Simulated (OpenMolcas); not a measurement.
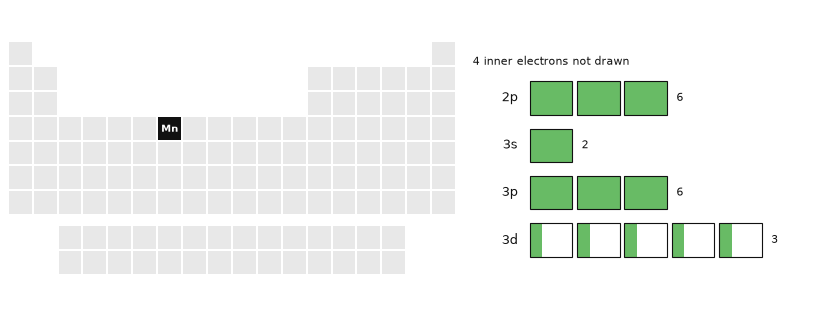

Left, the place of manganese in the periodic table; right, the outer shells of the leading configuration of the lowest level: a box for each of the 2l + 1 orbitals, shaded by the share of the shell that is filled, with the electron count at the right.

# Multiconfigurational calculation: Mn⁴⁺ (part 1 of 2)

System: Mn⁴⁺, among 6 point charges of −1.43 e at 1.74 Å, octahedron (Oh), whose field is part of the energies.
Method: state-averaged CASSCF, active space 3 electrons in the shell 3d, basis ANO-RCC-VDZP, DKH2 scalar Hamiltonian, spin-orbit coupling by RASSI with atomic mean-field integrals (OpenMolcas).

**The input**
```
&GATEWAY
Coord
1

Mn 0.0 0.0 0.0
Basis=ANO-RCC-VDZP
Group=XYZ
NoMove
AngMom=0.0 0.0 0.0
AMFI
XField
3 Angstrom 0
1.740000 0.000000 0.000000 -1.430000
0.000000 1.740000 0.000000 -1.430000
0.000000 0.000000 1.740000 -1.430000
&SEWARD
&RASSCF
FileOrb=start.orb
Symmetry=1
Spin=4
nActEl=3 0 0
Inactive=3 6
Ras2=5 0
CIRoot=10 10 1
SDav=10
CIMx=300
Iter=120 100
PrWF=0.3
OrbListing=Nothing
MaxOrb=0
>>> COPY $Project.JobIph JOB001
&RASSCF
FileOrb=start.orb
Symmetry=1
Spin=2
nActEl=3 0 0
Inactive=3 6
Ras2=5 0
CIRoot=40 40 1
SDav=40
CIMx=300
Iter=120 100
PrWF=0.3
OrbListing=Nothing
MaxOrb=0
>>> COPY $Project.JobIph JOB002
&RASSI
NrOfJobIphs=2 10 40
1 2 3 4 5 6 7 8 9 10
1 2 3 4 5 6 7 8 9 10 11 12 13 14 15 16 17 18 19 20 21 22 23 24 25 26 27
28 29 30 31 32 33 34 35 36 37 38 39 40
IphNames
JOB001
JOB002
EJob
SpinOrbit
DIPRint=1.0
SOCoupling=1000.0
Subsets=2
Property=9
'ANGMOM' 1 'ANGMOM' 2 'ANGMOM' 3 'MLTPL  1' 1 'MLTPL  1' 2 'MLTPL  1' 3
'AMFI' 1 'AMFI' 2 'AMFI' 3
SOProperty=3
'ANGMOM' 1 'ANGMOM' 2 'ANGMOM' 3
```

The file start.orb holds starting orbitals from an earlier step. A driver script formed the levels outside the program, from RASSI's spin-orbit matrix and the active-space energies, averaged over the components of each term or state.

Launched with:
```bash
OMP_NUM_THREADS=1 MOLCAS_MEM=1689 MOLCAS_PROJECT=a pymolcas a.inp > a.log  # once for each step of the input, in one work folder
```

**Output (extracts)**
```
--- SEWARD ---
Basis set label: MN.ANO-RCC...5S4P2D1F.

      Electronic valence basis set:
      ------------------
      Associated Effective Charge  25.000000 au
      Associated Actual Charge     25.000000 au
      Nuclear Model: Point charge

      Shell  nPrim  nBasis  Cartesian Spherical Contaminant
         s      21       5        X
         p      15       4        X
         d      10       2                 X
         f       6       1                 X
                  Relativistic Douglas-Kroll-Hess integrals:
                    - DKH order of Hamiltonian: 2
                    - DKH order of Properties : 0
                  Atomic mean-field integrals
--- RASSCF ---
Wave function specifications:
      -----------------------------

      Number of closed shell electrons          18
      Number of electrons in active shells       3
      Max number of holes in RAS1 space          0
      Max nr of electrons in RAS3 space          0
      Number of inactive orbitals                9
      Number of active orbitals                  5
      Number of secondary orbitals              20
      Spin quantum number                      1.5
      State symmetry                             1
Orbital specifications:
      -----------------------

      Symmetry species                           1   2
                                                ag  au
      Frozen orbitals                            0   0
      Inactive orbitals                          3   6
      Active orbitals                            5   0
      RAS1 orbitals                              0   0
      RAS2 orbitals                              5   0
      RAS3 orbitals                              0   0
      Secondary orbitals                         7  13
      Deleted orbitals                           0   0
      Number of basis functions                 15  19
      Number of CSFs                            10
      Number of root(s) required                10
      Iter CI   SX   CI       RASSCF       Energy    max ROT     max BLB   max BLB  Level Ln srch  Step   QN
          iter iter root      energy       change     param      element    value   shift minimum  type update
 Nr of preliminary CI iterations:   1
      Total energies have been shifted. Add                -1000.00 au
        1   1    5    0  -163.56307551    0.00E+00  -2.43E-01*   5  11 2 -5.91E-01*  0.00   0.00    SX    NO
        2   1    5    0  -163.94899826   -3.86E-01*  4.16E-02    4  10 2  2.09E-01*  0.04   0.00    SX    NO
        3   1    5    0  -163.96253304   -1.35E-02* -2.71E-02    6  12 2 -4.15E-02*  0.00   0.00    SX    NO
        4   1    4    0  -163.96428946   -1.76E-03* -1.19E-02    4  10 2  2.29E-02*  0.00   0.00    SX    NO
        5   1    4    0  -163.96464311   -3.54E-04* -3.83E-03    6  12 2 -1.02E-02*  0.00   0.68    QN   YES
        6   1    4    0  -163.96474569   -1.03E-04* -1.01E-04    5  11 2 -1.55E-04*  0.00   1.02    QN   YES
        7   1    3    0  -163.96474574   -5.17E-08* -8.58E-07    6  12 2  4.46E-06   0.00   1.00    QN   YES
        8   1    2    0  -163.96474574   -1.21E-11  -6.90E-08    6  12 2  2.88E-07   0.00   1.08    QN   YES
      Convergence after  8 iterations
        9   1    2    0  -163.96474574   -6.82E-13  -6.90E-08    4  10 2 -1.33E-08   0.00   1.08    QN   YES
      Natural orbitals and occupation numbers for root  1
      sym 1:   1.000000   1.000000   1.000000   0.000000   0.000000
      Natural orbitals and occupation numbers for root  2
      sym 1:   1.000000   0.851773   0.148227   0.148227   0.851773
      Natural orbitals and occupation numbers for root  3
      sym 1:   1.000000   0.188197   0.811803   0.811803   0.188197
::    RASSCF root number  1 Total energy:  -1164.01172776
::    RASSCF root number  2 Total energy:  -1163.99540994
::    RASSCF root number  3 Total energy:  -1163.99540994
::    RASSCF root number  4 Total energy:  -1163.99540994
::    RASSCF root number  5 Total energy:  -1163.98276710
::    RASSCF root number  6 Total energy:  -1163.98276710
::    RASSCF root number  7 Total energy:  -1163.98276710
::    RASSCF root number  8 Total energy:  -1163.90039950
::    RASSCF root number  9 Total energy:  -1163.90039950
::    RASSCF root number 10 Total energy:  -1163.90039950
--- RASSCF ---
Wave function specifications:
      -----------------------------

      Number of closed shell electrons          18
      Number of electrons in active shells       3
      Max number of holes in RAS1 space          0
      Max nr of electrons in RAS3 space          0
      Number of inactive orbitals                9
      Number of active orbitals                  5
      Number of secondary orbitals              20
      Spin quantum number                      0.5
      State symmetry                             1
Orbital specifications:
      -----------------------

      Symmetry species                           1   2
                                                ag  au
      Frozen orbitals                            0   0
      Inactive orbitals                          3   6
      Active orbitals                            5   0
      RAS1 orbitals                              0   0
      RAS2 orbitals                              5   0
      RAS3 orbitals                              0   0
      Secondary orbitals                         7  13
      Deleted orbitals                           0   0
      Number of basis functions                 15  19
      Number of CSFs                            40
      Number of root(s) required                40
      Iter CI   SX   CI       RASSCF       Energy    max ROT     max BLB   max BLB  Level Ln srch  Step   QN
          iter iter root      energy       change     param      element    value   shift minimum  type update
 Nr of preliminary CI iterations:   1
      Total energies have been shifted. Add                -1000.00 au
        1   1    3    0  -163.83135458    0.00E+00   1.30E-02    4  12 1 -9.76E-03*  0.00   0.00    SX    NO
        2   1    4    0  -163.83202265   -6.68E-04* -4.15E-03    5  10 2 -1.21E-02*  0.00   0.00    SX    NO
        3   1    4    0  -163.83210454   -8.19E-05*  2.02E-03    5  10 2  4.77E-03*  0.00   0.00    SX    NO
        4   1    4    0  -163.83212121   -1.67E-05*  9.19E-04    5  10 2 -2.23E-03*  0.00   0.00    SX    NO
        5   1    4    0  -163.83212472   -3.51E-06* -2.88E-04    5  10 2  1.02E-03*  0.00   0.69    QN   YES
        6   1    2    0  -163.83212565   -9.29E-07* -2.44E-07    5  10 2  1.38E-06   0.00   1.00    QN   YES
        7   1    1    0  -163.83212565   -9.09E-13  -5.11E-11    5   7 2  3.71E-08   0.00   1.00    QN   YES
      Convergence after  7 iterations
        8   1    1    0  -163.83212565    4.55E-13  -5.11E-11    5   7 2  3.72E-08   0.00   1.00    QN   YES
      Natural orbitals and occupation numbers for root  1
      sym 1:   0.896792   0.146101   0.133217   0.967769   0.856121
      Natural orbitals and occupation numbers for root  2
      sym 1:   0.916996   0.133217   0.146101   0.846019   0.957667
      Natural orbitals and occupation numbers for root  3
      sym 1:   0.855124   0.175560   0.891116   0.282688   0.795512
::    RASSCF root number  1 Total energy:  -1163.90948369
::    RASSCF root number  2 Total energy:  -1163.90948369
::    RASSCF root number  3 Total energy:  -1163.90691073
::    RASSCF root number  4 Total energy:  -1163.90691073
::    RASSCF root number  5 Total energy:  -1163.90691073
::    RASSCF root number  6 Total energy:  -1163.90311739
::    RASSCF root number  7 Total energy:  -1163.89743190
::    RASSCF root number  8 Total energy:  -1163.89743190
::    RASSCF root number  9 Total energy:  -1163.89743190
::    RASSCF root number 10 Total energy:  -1163.87771420
::    RASSCF root number 11 Total energy:  -1163.87771420
::    RASSCF root number 12 Total energy:  -1163.87771420
::    RASSCF root number 13 Total energy:  -1163.87627431
::    RASSCF root number 14 Total energy:  -1163.87627431
::    RASSCF root number 15 Total energy:  -1163.87627431
::    RASSCF root number 16 Total energy:  -1163.86852391
::    RASSCF root number 17 Total energy:  -1163.86852391
::    RASSCF root number 18 Total energy:  -1163.86378757
::    RASSCF root number 19 Total energy:  -1163.86378757
::    RASSCF root number 20 Total energy:  -1163.86378757
::    RASSCF root number 21 Total energy:  -1163.86098837
::    RASSCF root number 22 Total energy:  -1163.86098837
::    RASSCF root number 23 Total energy:  -1163.86098837
::    RASSCF root number 24 Total energy:  -1163.85299911
::    RASSCF root number 25 Total energy:  -1163.85299911
::    RASSCF root number 26 Total energy:  -1163.85299911
::    RASSCF root number 27 Total energy:  -1163.84442733
::    RASSCF root number 28 Total energy:  -1163.84442733
::    RASSCF root number 29 Total energy:  -1163.78253543
::    RASSCF root number 30 Total energy:  -1163.78022014
```

(Continued in part 2.) Outcome of the run: converged.

The OpenMolcas run behind this took 14 s of wall time on one thread (processor not recorded).
